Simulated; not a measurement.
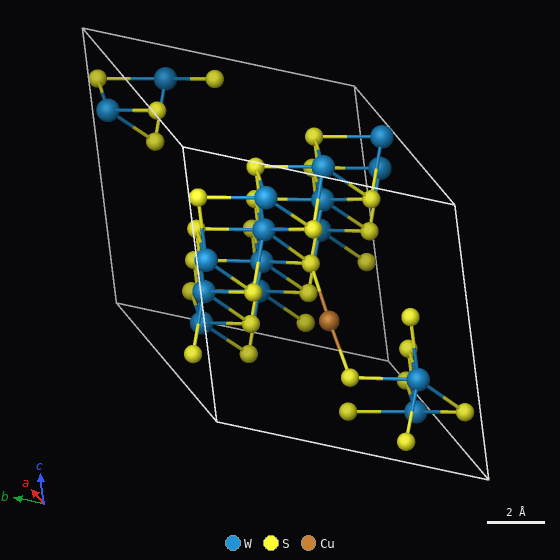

Ball-and-stick drawing of the structure, looking from a general direction. The supercell is outlined; an atom on or near a face, edge or corner is repeated at each equivalent position. The host is WS$_{2}$, in a cell of 39 sites, and the cell carries a charge of +1.

### What kind of defect was put in?

An interstitial copper atom. It is bonded to two S in a linear arrangement at about 2.3 Å. Not all metal-metal contacts are counted.

Computational set-up: unnamed code, DFT PBE, scalar-relativistic, plane waves, PAW, an energy cutoff of 420 eV, a 2×2×2 k-point mesh, Gaussian smearing of 0.01 eV, collinear spins.

### Does the defective cell carry a moment?

No net moment.

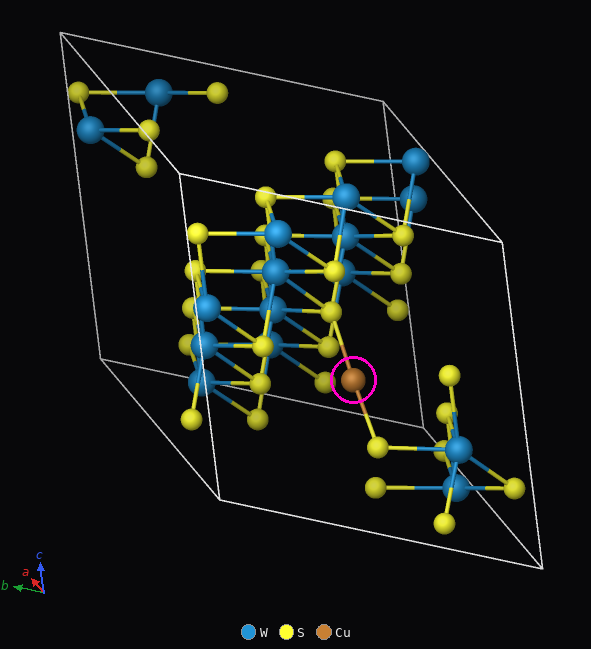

The same cell with a ring at the defect's site.

The atoms were relaxed in the host's cell with the program, DFT PBE, scalar-relativistic, plane waves, PAW.

The PBE relaxation behind this (40 atoms in its input) took 1.9 min of wall time on 4 threads of virtual AMD Turin (Zen 5), with a peak memory of 3.9 GiB. The machine was shared, so the time is rough. The program was a development build.
